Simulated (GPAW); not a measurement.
## Cost against accuracy in the optics of CoSi2

How far do the settings move the optical read-outs of CoSi2? The cell comes from an older database entry, whose edges can differ from later determinations, mostly by under a per cent.

Calculated with GPAW 26.7.0; DFT, PBE, plane-wave PAW (GPAW data sets), scalar-relativistic, RPA, optical limit.

The database entry behind the starting cell differs from later determinations by our own check (0.1 to 0.3 % short, probably kX units), so it need not match the best structure at ambient conditions.

**1. The structure**

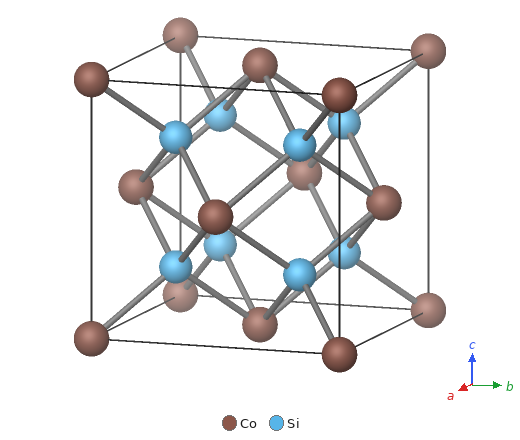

Start, viewed slightly off an axis; cobalt brown, silicon blue. This picture shows the conventional cell, with its axes. Some periodic images of atoms are drawn too.

**2. Ground state**

First the ground state: is it a metal or has it a gap?

This step: DFT, PBE, plane-wave PAW (GPAW data sets), scalar-relativistic, ground state (GPAW 26.7.0).

The input, gs.py:

```python
from ase import Atoms
from ase.dft.bandgap import bandgap
from gpaw import GPAW, PW, FermiDirac

atoms = Atoms(['Co', 'Si', 'Si'],
              cell=[[0.000000000000, 2.678000000000, 2.678000000000],
                    [2.678000000000, 0.000000000000, 2.678000000000],
                    [2.678000000000, 2.678000000000, 0.000000000000]],
              scaled_positions=[[0.000000000000, 0.000000000000, 0.000000000000],
                                [0.750000000000, 0.750000000000, 0.750000000000],
                                [0.250000000000, 0.250000000000, 0.250000000000]],
              pbc=[True, True, True])
atoms.set_initial_magnetic_moments([2.0, 0.0, 0.0])
atoms.calc = GPAW(mode=PW(500), xc='PBE', kpts={'size': (7, 7, 7), 'gamma': True},
                  occupations=FermiDirac(0.05), maxiter=150, txt='gs.txt')
print('energy (eV)', atoms.get_potential_energy())
print('Fermi level (eV)', atoms.calc.get_fermi_level())
print('valence electrons', atoms.calc.get_number_of_electrons())
print('gap (eV)', bandgap(atoms.calc, output=None)[0])
print('direct gap (eV)', bandgap(atoms.calc, direct=True, output=None)[0])
print('moments', atoms.get_magnetic_moments().round(3).tolist())
atoms.calc.write('gs.gpw')
```

Run with:

```bash
> OMP_NUM_THREADS=1 python gs.py
```

Numbers of over 12 decimals in the logs are rounded to 6 here.

Log:

```text
__  _  _
 | _ |_)|_||  |
 |__||  | ||/\| - 26.7.0

Versions:
  Python: 3.12.14
  ASE:    3.29.0
  Numpy:  2.5.5
  Scipy:  1.18.1
  Libxc:  7.0.0

Input parameters:
  mode=PW(ecut=500.0),
  kpts=MonkhorstPack(size=(7, 7, 7), gamma=True),
  maxiter=150,
  occupations=Occupations(name='fermi-dirac', width=0.05, fixmagmom=False),
  xc=XC(name='PBE')

Diagonalizing LCAO Hamiltonian
Converting LCAO to pw mode

[...]
|         13 |        15.334 |     0.000 |        15.334 |     0.000 |
|        ... |               |           |               |           |
|         15 |        15.334 |     0.000 |        15.334 |     0.000 |

No gap
No difference between direct/indirect transitions

--- standard output ---
energy (eV) -20.364904
Fermi level (eV) 9.679826
valence electrons 17.0
gap (eV) 0.0
direct gap (eV) 0.0
moments [0.0, -0.0, -0.0]
[key lines of the parts left out:]
Converged in 11 steps
Free energy:     -20.369204
dipole moment: (-14.485421, -14.485421, -14.485421)  # |e|*Ang
```

Run time: 14 s. Hardware: 1 thread of Arm Neoverse V1, shared host; peak memory 0.15 GiB.

This step gave:

- energy: -20.36 eV
- Fermi energy: 9.680 eV
- electrons: 17

There are states at the Fermi level within the smearing, so the occupations stay smeared and the carriers get a Drude term.

**3. Bands for the response**

At the fixed density, many empty bands are solved on the mesh of the response, since the spectrum sums over them.

This step: DFT, PBE, plane-wave PAW (GPAW data sets), scalar-relativistic, bands at fixed density (GPAW 26.7.0).

The input, nscf.py:

```python
from ase.dft.bandgap import bandgap
from gpaw import GPAW, FermiDirac

calc = GPAW('gs.gpw').fixed_density(kpts={'size': (16, 16, 16), 'gamma': True}, nbands=36, convergence={'bands': 30},
                                    occupations=FermiDirac(0.05), txt='nscf.txt')
print('gap (eV)', bandgap(calc, output=None)[0])
print('direct gap (eV)', bandgap(calc, direct=True, output=None)[0])
print('top band over the Fermi level (eV)', min(calc.get_eigenvalues(kpt=k)[29] for k in range(len(calc.get_ibz_k_points()))) - calc.get_fermi_level())
calc.write('full.gpw', mode='all')
```

Run with:

```bash
> OMP_NUM_THREADS=1 python nscf.py
```

Log:

```text
Diagonalizing LCAO Hamiltonian
Converting LCAO to pw mode
convergence criteria:
- Maximum integral of absolute [eigenst]ate change: 4e-08 eV^2 / valence electron
maximum number of iterations: 150

SCF iterations
|iter     |      energy | eigst |  dens |  magmom |
|iter:   1||             | +3.01 |       |  +0.0000|
|iter:   2||             | +1.10 |       |  +0.0000|
|iter:   3||             | -0.27 |       |  +0.0000|
[...]
[... 32 further cycles ...]
[...]
|iter:  50||             | -7.35 |       |  +0.0000|
|iter:  51||             | -7.38 |       |  +0.0000|
|iter:  52||             | -7.43c|       |  +0.0000|
SCF steps: 52
  __  _  _
 | _ |_)|_||  |
 |__||  | ||/\| - 26.7.0

Versions:
  Python: 3.12.14
  ASE:    3.29.0
  Numpy:  2.5.5
  Scipy:  1.18.1
  Libxc:  7.0.0

Input parameters:
  mode=PW(ecut=500.0),
  convergence={'bands': 30},
  gpts=array([20, 20, 20]),
  kpts=MonkhorstPack(size=(16, 16, 16), gamma=True),
  maxiter=150,
  nbands=36,
  occupations=Occupations(name='fermi-dirac', width=0.05, fixmagmom=False),
  parallel={},
  xc=XC(name='PBE')

--- standard output ---
gap (eV) 0.0
direct gap (eV) 0.0
top band over the Fermi level (eV) 26.384848
```

Wall time 8.7 min (1 thread); peak memory 0.35 GiB.

**4. Dielectric function, RPA**

Local fields let the induced charge screen the field inside the cell, which as a rule lowers ε, most along directions where the density is uneven.

This step: DFT, PBE, plane-wave PAW (GPAW data sets), scalar-relativistic, RPA, optical limit (GPAW 26.7.0).

The input, df.py:

```python
from gpaw.response.df import DielectricFunction

df = DielectricFunction('full.gpw', frequencies={'type': 'nonlinear', 'domega0': 0.03, 'omega2': 8},
                        ecut=30,
                        eta=0.1,
                        nbands=30,
                        rate=0.03,
                        txt='df.txt')
for direction in ['x']:
    df.get_dielectric_function(xc='RPA', direction=direction, filename=f'df_{direction}.csv')
```

Run with:

```bash
> OMP_NUM_THREADS=1 python df.py
```

Log:

```text
Using integrator: PointIntegrator
NonLinearFrequencyDescriptor(from 0.000 to 44.848 eV, 451 points)
Nonperiodic BCs:  [False False False]
Using integrator: PointIntegrator
NonLinearFrequencyDescriptor(from 0.000 to 44.848 eV, 451 points)
Nonperiodic BCs:  [False False False]
Using integrator: PointIntegrator

Calculating chi0 body with:
    Ground state adapter containing:
    Number of spins: 2
    Number of kpoints: 4096
    Number of irreducible kpoints: 145
    Number of completely occupied states: 6
    Number of partially occupied states: 9

[...]
Integral kind: spectral function wings

Calculating drude chi0 with:
    Number of frequency points:451
    Plasma frequency decay rate: 0.03 eV

    Ground state adapter containing:
    Number of spins: 2
    Number of kpoints: 4096
    Number of irreducible kpoints: 145
    Number of completely occupied states: 6
    Number of partially occupied states: 9

Symmetries of q_c:
    Direct symmetries (Uq -> q): 48
    Indirect symmetries (TUq -> q): 0
In total 48 allowed symmetries.

145 groups of equivalent kpoints. 96.4599609375% reduction.

Integral kind: intraband
Plasma frequency:
[[5.95-0.j 0.  +0.j 0.  +0.j]
 [0.  +0.j 5.95-0.j 0.  +0.j]
 [0.  +0.j 0.  +0.j 5.95-0.j]]
```

The job ended after 29 s (1 thread; peak memory 0.25 GiB).

This step gave:

```
main peak of the optical conductivity above 1 eV, first axis : 6.008 eV
centre of weight of the strongest loss peak in the window    : 20.29 eV
```

The Im ε, E ∥ x has structure finer than the step of the table below, so its rows give means over 2 eV, whole bins alone (the curve runs from 0.305 to 26.3 eV). Peaks (eV: height): 2.9: 14.5, 4.2: 12.1, 5.4: 19.4.

Table of Im ε, E ∥ x by photon energy; means over each step:

```
photon energy (eV)  Im ε, E ∥ x
                 2         8.08
                 4         10.5
                 6         13.9
                 8         5.25
                10         2.19
                12         1.21
                14        0.651
                16        0.443
                18        0.295
                20        0.245
                22        0.200
                24        0.155
```

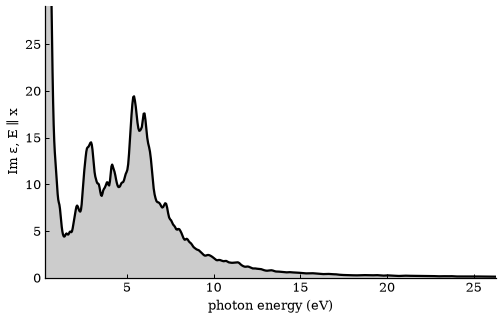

Im ε, E ∥ x against photon energy.

**5. Tetrahedron sum**

Tetrahedron integration interpolates energies linearly between mesh points.

Changes to df.py since step 4:

```diff
@@ -6,2 +6,3 @@
                         nbands=30,
+                        integrationmode='tetrahedron integration',
                         rate=0.03,
```

Run with:

```bash
> OMP_NUM_THREADS=1 python df.py
```

Log:

```text
Using integrator: TetrahedronIntegrator
NonLinearFrequencyDescriptor(from 0.000 to 44.848 eV, 451 points)
Nonperiodic BCs:  [False False False]
Using integrator: TetrahedronIntegrator
NonLinearFrequencyDescriptor(from 0.000 to 44.848 eV, 451 points)
Nonperiodic BCs:  [False False False]
Using integrator: TetrahedronIntegrator

Calculating chi0 body with:
    Ground state adapter containing:
    Number of spins: 2
    Number of kpoints: 4096
    Number of irreducible kpoints: 145
    Number of completely occupied states: 6
    Number of partially occupied states: 9

[...]
In total 48 allowed symmetries.

145 groups of equivalent kpoints. 96.4599609375% reduction.

Calculating drude chi0 with:
    Number of frequency points:451
    Plasma frequency decay rate: 0.03 eV

    Ground state adapter containing:
    Number of spins: 2
    Number of kpoints: 4096
    Number of irreducible kpoints: 145
    Number of completely occupied states: 6
    Number of partially occupied states: 9

Symmetries of q_c:
    Direct symmetries (Uq -> q): 48
    Indirect symmetries (TUq -> q): 0
In total 48 allowed symmetries.

145 groups of equivalent kpoints. 96.4599609375% reduction.

Plasma frequency:
[[6.08+0.j 0.  +0.j 0.  +0.j]
 [0.  +0.j 6.08+0.j 0.  +0.j]
 [0.  +0.j 0.  +0.j 6.08+0.j]]
```

Run time: 39 s. Hardware: 1 thread; peak memory 0.26 GiB.

Numbers from this step:

- main peak of the optical conductivity above 1 eV, first axis: 5.406 eV
- centre of weight of the strongest loss peak in the window: 20.44 eV

The tetrahedron sum gives smoother curves; where it departs from the point sum, at least one of the two isn't converged on this mesh.

The Im ε has structure finer than the step of the table below, so its rows give means over 2 eV, whole bins alone (the curve runs from 0.305 to 26.3 eV). Peaks (eV: height): base run 2.9: 14.5, 4.2: 12.1, 5.4: 19.4; tetrahedron sum 2.9: 14.5, 5.4: 19.7.

The runs together. Im ε against photon energy; means over each step:

```
photon energy (eV)  base run  tetrahedron sum
                 2      8.08             8.26
                 4      10.5             10.5
                 6      13.9             13.9
                 8      5.25             5.31
                10      2.19             2.23
                12      1.21             1.23
                14     0.651            0.651
                16     0.443            0.448
                18     0.295            0.294
                20     0.245            0.242
                22     0.200            0.201
                24     0.155            0.155
```

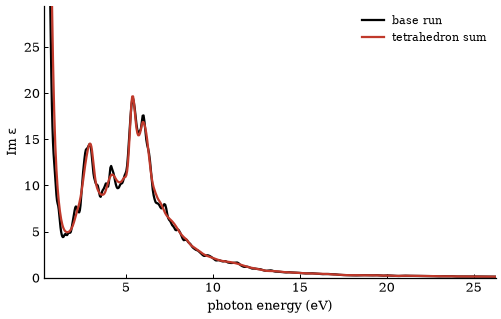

Im ε, plotted against photon energy.

The conductivity's main peak above 1 eV, at 6.01 eV before, now lies at 5.41 eV and the centre of weight of the strongest loss peak goes from 20.3 to 20.4 eV, at about the same cost with the bands' step included (this step alone took 39 s, against 29 s).

**6. Local-field cutoff, 20 eV**

Local fields come from the short-wavelength part of the response; the cutoff sets how many plane waves describe it.

The input, df.py:

```python
from gpaw.response.df import DielectricFunction

df = DielectricFunction('full.gpw', frequencies={'type': 'nonlinear', 'domega0': 0.03, 'omega2': 8},
                        ecut=20,
                        eta=0.1,
                        nbands=30,
                        rate=0.03,
                        txt='df.txt')
for direction in ['x']:
    df.get_dielectric_function(xc='RPA', direction=direction, filename=f'df_{direction}.csv')
```

Run with:

```bash
> OMP_NUM_THREADS=1 python df.py
```

Log:

```text
Using integrator: PointIntegrator
NonLinearFrequencyDescriptor(from 0.000 to 44.848 eV, 451 points)
Nonperiodic BCs:  [False False False]
Using integrator: PointIntegrator
NonLinearFrequencyDescriptor(from 0.000 to 44.848 eV, 451 points)
Nonperiodic BCs:  [False False False]
Using integrator: PointIntegrator

Calculating chi0 body with:
    Ground state adapter containing:
    Number of spins: 2
    Number of kpoints: 4096
    Number of irreducible kpoints: 145
    Number of completely occupied states: 6
    Number of partially occupied states: 9

[...]
Integral kind: spectral function wings

Calculating drude chi0 with:
    Number of frequency points:451
    Plasma frequency decay rate: 0.03 eV

    Ground state adapter containing:
    Number of spins: 2
    Number of kpoints: 4096
    Number of irreducible kpoints: 145
    Number of completely occupied states: 6
    Number of partially occupied states: 9

Symmetries of q_c:
    Direct symmetries (Uq -> q): 48
    Indirect symmetries (TUq -> q): 0
In total 48 allowed symmetries.

145 groups of equivalent kpoints. 96.4599609375% reduction.

Integral kind: intraband
Plasma frequency:
[[5.95-0.j 0.  +0.j 0.  +0.j]
 [0.  +0.j 5.95-0.j 0.  +0.j]
 [0.  +0.j 0.  +0.j 5.95-0.j]]
```

Run time: 30 s. Hardware: 1 thread; peak memory 0.25 GiB.

This step gave:

- centre of weight of the strongest loss peak in the window: 20.14 eV

The local-field cutoff is low, so local fields may not be converged.

The Im ε has structure finer than the step of the table below, so its rows give means over 1 eV, whole bins alone (the curve runs from 0.305 to 26.3 eV). Peaks (eV: height): base run 2.9: 14.5, 4.2: 12.1, 5.4: 19.4; local-field cutoff, 20 eV 2.9: 14.5, 4.2: 12.1, 5.4: 19.6.

The runs together. Im ε against photon energy; means over each step:

```
photon energy (eV)  base run  local-field cutoff, 20 eV
                 1      14.6                       14.6
                 2      6.42                       6.44
                 3      12.1                       12.1
                 4      10.3                       10.3
                 5      13.2                       13.4
                 6      15.5                       15.2
                 7      7.91                       7.97
                 8      5.03                       5.11
                 9      3.15                       3.19
                10      2.14                       2.16
                11      1.68                       1.69
                12      1.17                       1.18
                13     0.839                      0.847
                14     0.634                      0.626
                15     0.524                      0.511
                16     0.443                      0.430
                17     0.366                      0.360
                18     0.280                      0.274
                19     0.281                      0.270
                20     0.245                      0.224
                21     0.215                      0.216
                22     0.202                      0.208
                23     0.173                      0.177
                24     0.155                      0.159
                25     0.141                      0.144
```

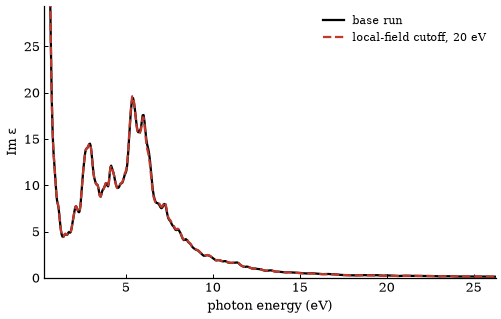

Im ε against photon energy.

The conductivity's main peak above 1 eV, at 6.01 eV before, now lies at 5.41 eV and the centre of weight of the strongest loss peak goes from 20.3 to 20.1 eV, at about the same cost with the bands' step included (this step alone took 30 s, against 29 s).

**7. Runs side by side**

Times include the step that made the bands; memory is that of the last step alone.

Times are for 1 thread of Arm Neoverse V1, shared host. Results by setting:

```
no.                        run  main peak of the optical conductivity above 1 eV, first axis (eV)  centre of weight of the strongest loss peak in the window (eV)     time  memory (GiB)
  1   dielectric function, RPA                                                              6.008                                                           20.29  9.2 min          0.25
  2            tetrahedron sum                                                              5.406                                                           20.44  9.4 min          0.26
  3  local-field cutoff, 20 eV                                                              5.406                                                           20.14  9.2 min          0.25
```

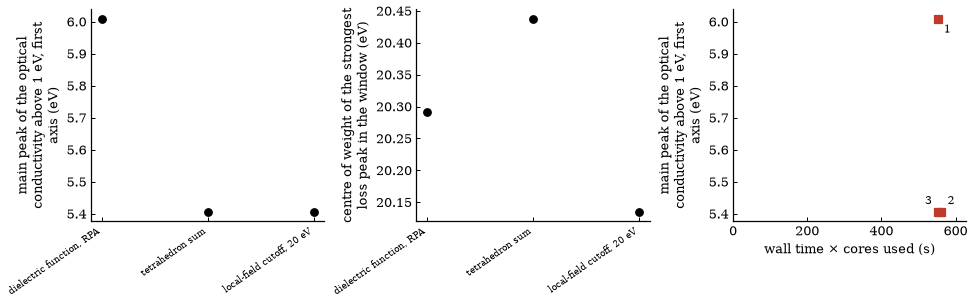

The series as plots; the last panel sets the first result against cost, with the runs numbered as in the table.

**8. Summary of results**

| Quantity | Value |
| --- | --- |
| main peak of the optical conductivity above 1 eV, first axis | 6.01 eV |
| centre of weight of the strongest loss peak in the window, first axis | 20.3 eV |

In words: The centre of weight of the loss peak changes by under 1 % in “local-field cutoff, 20 eV” and “tetrahedron sum”. The carriers' damping of 0.03 eV is typed, not computed; it shapes the response at the lowest energies. The magnetic state comes from one start and need not be the lowest. The sum runs over mesh points, so small or evenly spaced maxima can still be ripples of the mesh. The curves end at 26 eV, about where the summed bands run out. In this version of GPAW the matrix elements of the optical limit are incomplete, which can lower ε − 1 by up to a tenth where first-row anions or d states rule, and shift it by more in d metals. GPAW's carrier term has the form −ωp²/(ω + i·rate)², which damps like twice the rate and fails at low energy, so the curves leave the lowest energies out.

[Machine, clock and banner lines and Python warnings are left out of the logs.]

[Logs are printed without paths, hosts, clocks, repeated set-up lines and the standing remarks that a program may print on its own settings, such as how far it seeks lower states.]

[Hosts, paths, dates, database ids (printed as entryN), source tags and the programs' standing remarks are cut or masked in the printed files.]
